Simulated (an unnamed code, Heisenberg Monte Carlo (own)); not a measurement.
**From J_ij to an ordering temperature, by hand: EuS**

Task: from a short table of exchange couplings for EuS, derive the molecular field and what follows from it.

Program: the unnamed code. Level of theory: PBEsol with U = 6 eV on Eu f; plane-wave spin-polarised DFT, collinear, default PAW files, exchange couplings from one run's states. Results are calculated unless marked as measured.

**What experiment says.**

“Crystal-field mediated electronic transitions of EuS up to 35 GPa” (2022, pmc:8786971) quotes from earlier work for EuS, NaCl-type (B1) (quoted from earlier work): ordering temperature (Curie temperature) 16.2 K [Literature value quoted in the introduction; the same 16.2 K is also printed for EuSe and …].

The database entry behind the starting cell differs from later determinations by our own check (0.1 to 0.3 % short, probably kX units), so it need not match the best structure at ambient conditions.

In doubt: couplings from runs with rigid moments are approximate, which bears on exchange couplings and what follows from them.

### Step 1. The structure

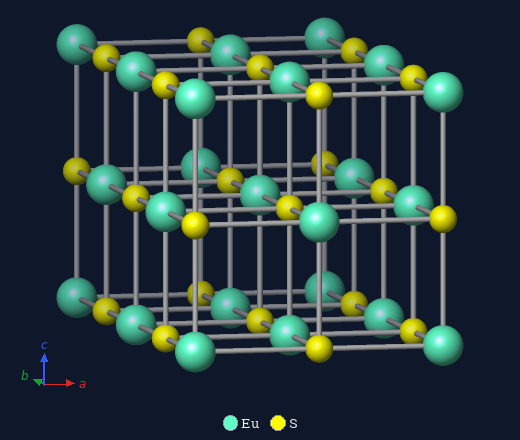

Start, viewed slightly off an axis; europium green, sulfur yellow. 1×2×1 cells are drawn. This picture shows the conventional cell, with its axes. Some periodic images of atoms are drawn too.

Coordinates:

```cif
data_structure
_symmetry_space_group_name_H-M 'P 1'
_symmetry_Int_Tables_number 1
_cell_length_a 4.2122
_cell_length_b 4.2122
_cell_length_c 4.2122
_cell_angle_alpha 60.000
_cell_angle_beta 60.000
_cell_angle_gamma 60.000
_cell_volume 52.85
loop_
_atom_site_label
_atom_site_type_symbol
_atom_site_fract_x
_atom_site_fract_y
_atom_site_fract_z
_atom_site_occupancy
Eu1 Eu 0.00000 0.00000 0.00000 1
S2 S 0.50000 0.50000 0.50000 1
```

### Step 2. Given

input.yaml

```yaml
crystal:
  lattice:
    - [0.0, 2.9785, 2.9785]
    - [2.9785, 0.0, 2.9785]
    - [2.9785, 2.9785, 0.0]
  atoms:
    - { symbol: Eu, position: [0.0, 0.0, 0.0], spin: 6.9 }
    - { symbol: S, position: [0.5, 0.5, 0.5] }
magnetization:
  spin_polarized: true
kpoints:
  mp_grid: { grid: [10, 10, 10] }
  band_path:
    path:
      - [0.0, 0.0, 0.0]
      - [0.5, 0.0, 0.5]
      - [0.625, 0.25, 0.625]
      - [0.375, 0.375, 0.75]
      - [0.0, 0.0, 0.0]
      - [0.5, 0.5, 0.5]
      - [0.5, 0.25, 0.75]
    npoints: 11
hamiltonian:
  xc: pbesol
  hubbard:
    sites: [{ species: Eu, l: f, u_eff: 6.0 }]
    projectors: ortho-atomic
scf:
  occupations: { method: fermi_dirac, width: 0.02 }
  lower_state_search: "off"
output:
  write_bands: true
  eigenstates:
    nscf_kmesh: { grid: [10, 10, 10] }
    top_band: c36
    exchange_couplings: { magnetic: [{ species: Eu }] }
checkpoint:
  read: ground.run
```

Started as:

```sh
$ dft run input.yaml --threads 4 --pin off --max-ram 8192MiB --backend cpu --events-out ev --progress --plain --runs-dir out
```

Numbers of over 12 decimals in the logs are rounded to 6 here.

What it wrote:

```text
[...]
k-point 0 ↑: bands = [... 8 lower, 7.8183, 8.0141, 8.0141, 8.0141, 8.9430, 8.9430, 8.9430, 11.0328, ... 3 higher]
  k-point 1 ↑: bands = [... 8 lower, 7.8253, 7.9980, 7.9980, 8.0147, 8.6576, 8.7600, 8.7600, 11.3299, ... 3 higher]
  k-point 2 ↑: bands = [... 8 lower, 7.8426, 7.9592, 7.9592, 8.0160, 8.3013, 8.4219, 8.4219, 11.5420, ... 3 higher]
  k-point 46 ↓: bands = [... 8 lower, 11.7690, 13.4187, 14.5224, 15.2869, 16.4115, 17.3078, 18.0044, 18.1914, ... 3 higher]
Occupation matrices written to <dir>
[key lines of the parts left out:]
SCF converged after 2 iterations
Magnetization: 7.0000 μB (15.0000 up, 8.0000 down)
Free energy (F): -9553.381704 eV
Fermi energy:    9.191971 eV
```

Wall time 54 s (4 threads of Arm Neoverse V2, shared host); peak memory 2.2 GiB; 3.3 min of CPU time.

This run about the ferromagnetic state, at constrained moments, gave the couplings below. The convention is E = −Σ J_ij e_i·e_j over ordered pairs of unit vectors, so every pair counts twice and J > 0 favours parallel moments. The Eu atoms that carry the moments see the same couplings, so one of them stands for all; s is +1 for neighbours whose moment is parallel in this state and −1 for opposed ones.

```tsv
distance (Å)	neighbours z	s	J (meV)
4.21	12	+1	0.525
5.96	6	+1	-0.0999
7.30	24	+1	0.0017
8.42	12	+1	0.00841
```

Shells beyond 8.42 Å are left out: from this cut on the running sum stays, over the next shells, within 2.5 % of the sum out to 11.1 Å, so closeness to the program's value is partly built in; the exercise shows the formula.

### Step 3. Mean-field temperature

Replace the neighbours of one spin by their thermal mean, ⟨e_j⟩ = s_j m ẑ. Since each pair enters the energy twice, the spin feels E = −h e_z with h = 2 J₀ m and J₀ = Σ z s J. A classical unit vector in this field has m = L(h/k_BT), and the Langevin function starts as L(x) ≈ x/3. A solution with m ≠ 0 first appears where 2 J₀/(3 k_BT) = 1.

| distance (Å) | z × s × J | term (meV) | running J₀ (meV) | 2 J₀/3k_B (K) |
| --- | --- | --- | --- | --- |
| 4.21 | 12 × (+1) × (0.525) | 6.30 | 6.30 | 48.7 |
| 5.96 | 6 × (+1) × (-0.0999) | -0.599 | 5.70 | 44.1 |
| 7.30 | 24 × (+1) × (0.0017) | 0.0408 | 5.74 | 44.4 |
| 8.42 | 12 × (+1) × (0.00841) | 0.101 | 5.84 | 45.2 |

With k_B = 0.08617 meV/K: T = 2 × 5.842 / (3 × 0.08617) = 45.2 K. The program, summing all shells, gives 45.4 K.

### Step 4. Spin waves

A small precession e_i ∝ exp(iq·R_i) about the ferromagnet obeys ħω(q) = (2g/μ)[J(0) − J(q)], without damping, with g = 2, μ = 6.995 the moment in Bohr magnetons that a rotation carries, and J(q) = Σ J cos(q·R). At the point X, q = (0.500, 0.000, 0.500) in fractions of the reciprocal vectors:

| distance (Å) | z | Σ cos(q·R) | (z − Σ cos) × J (meV) |
| --- | --- | --- | --- |
| 4.21 | 12 | -4.00 | 8.4 |
| 5.96 | 6 | 6.00 | 0 |
| 7.30 | 24 | -8.00 | 0.0544 |
| 8.42 | 12 | 12.00 | 0 |

The sum is 8.45 meV, so ħω = 4 × 8.454 / 6.995 = 4.83 meV. The program's branch has 4.87 meV there.

### Step 5. Long waves

For small q, 1 − cos(q·R) ≈ (q·R)²/2, and the mean over directions gives q²R²/6. So ħω = D q² with D = (4/μ) Σ z J R²/6 = 9.52 meV Å² from the listed shells; the program's fit gives 9.66 meV Å². The two agree.

### Step 6. Energies of other orders

The energy of a collinear order is −Σ z s J a spin, with the signs s of that order. Summed by program over every pair out to 11.1 Å, against the free energies of self-consistent runs at a smearing of 0.02 eV (meV a magnetic atom, above «ferro +»; q in fractions of the reciprocal vectors of the smallest cell):

| typed order | from the couplings | self-consistent | largest moment (μB) |
| --- | --- | --- | --- |
| antiferro q=(0,0,1/2) +− | 5.19 | 4.89 | 6.87 |
| antiferro q=(0,1/2,1/2) +− | 8.52 | 7.82 | 6.86 |

### Step 7. Outcome

```yaml
j0_from_the_table: 5.84 meV
mean_field_temperature_by_hand: 45.2 K
mean_field_temperature_of_the_program: 45.4 K
magnon_at_x_by_hand_and_by_the_program: 4.83 and 4.87 meV
spin_wave_stiffness_by_hand_and_by_the_program: 9.52 and 9.66 meV Å²
```

In words: The table gives J₀ = 5.84 meV and a mean-field temperature of 45.2 K, 0.53 % from the program's value. Summed by distance, the neighbours at 4.21 Å support the order most, with 6.30 meV. The negative terms, 1 of 4, work against the order and lower J₀ by 0.599 meV together. The couplings miss the energies of the other orders by up to 9 %; leaving out the last 1 Å of pairs moves the sums by under 0.01 meV. Fluctuations lower the estimate: 33.2 K by Tyablikov, 33.3 K by Monte Carlo (own code), smoothed heat-capacity peak and 36.4 K by its susceptibility peak, against 45.4 K in mean field. Possible causes of the miss against experiment: the U used is a customary value (see the range over U); the sums over empty bands are not converged.

**Limits.** The temperatures are classical; the common factor (S+1)/S = 1.3 would raise each of them and widen every miss. On simple test lattices, Monte Carlo cells of this size put the heat-capacity peak about 5 % under the transition. In sibling runs with other settings (the kind of rotation, the Hubbard U, the functional and Hund's J; 1 of 6 at rigid moments) the mean-field temperature, where this order stays the lowest by its couplings, runs from 26.7 to 88.7 K; it is not, or not firmly, in 1 (U = 0). This exercise is set only for crystals whose listed pairs give the program's mean-field value within 4 %, so that agreement is no test of the method. Temperatures are for classical spins of fixed length. Couplings of f moments are uncertain: rigid ones can be several times the constrained ones, and both can miss. Leaving out the upper third of the empty bands moves the rigid couplings of this run by 20 % of the largest, so the sums are far from converged. The cell is a database entry; whether it is the phase that this substance takes at low temperature was not checked, so the results belong to this structure alone. Left out of this account: 1 Monte Carlo run that failed a check (kept pairs that miss the full mean field or do not join the spins in all directions, a cold end out of equilibrium, or a doubtful anisotropy). The program's own search for lower states was off in the run that this rests on. The 4f shell is half filled, so it carries no orbital moment to first order.

Computed beside measured:

| quantity | measured | mean field, by hand | Tyablikov | Monte Carlo (own code), smoothed heat-capacity peak | its susceptibility peak |
| --- | --- | --- | --- | --- | --- |
| ordering temperature (K) | 16.2 | 45.2 (+179.0 %) | 33.2 (+104.9 %) | 33.3 (+105.7 %) | 36.4 (+124.8 %) |

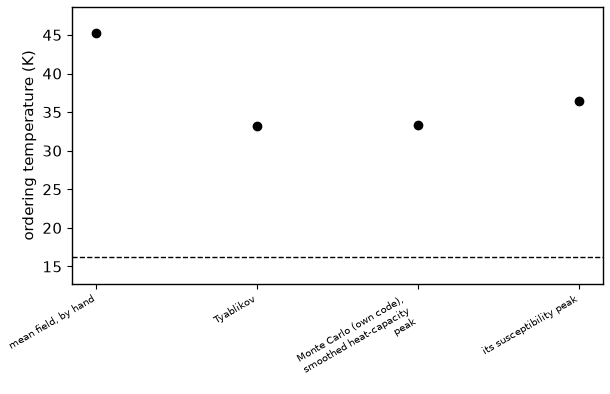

The ordering temperature by level; the dashed line is the measured value.

Measured values from pmc:8786971 (2022).

How well it matches: For the ordering temperature, of the levels listed nearest comes Tyablikov (+104.9 %) and farthest mean field, by hand (+179.0 %). No cell relaxation is part of this session. Limits of convergence are named above.

[Logs and program files are shortened in this print: banners, set-up blocks, solver, clock and traceback lines can be left out without a mark of their own.]

[Logs are printed without paths, hosts, clocks, repeated set-up lines and the standing remarks that a program may print on its own settings, such as how far it seeks lower states.]

[Hosts, paths, dates, database ids (printed as entryN), source tags and the programs' standing remarks are cut or masked in the printed files.]

[Where a cell is said to come from a database of computed structures, the database is the Materials Project.]
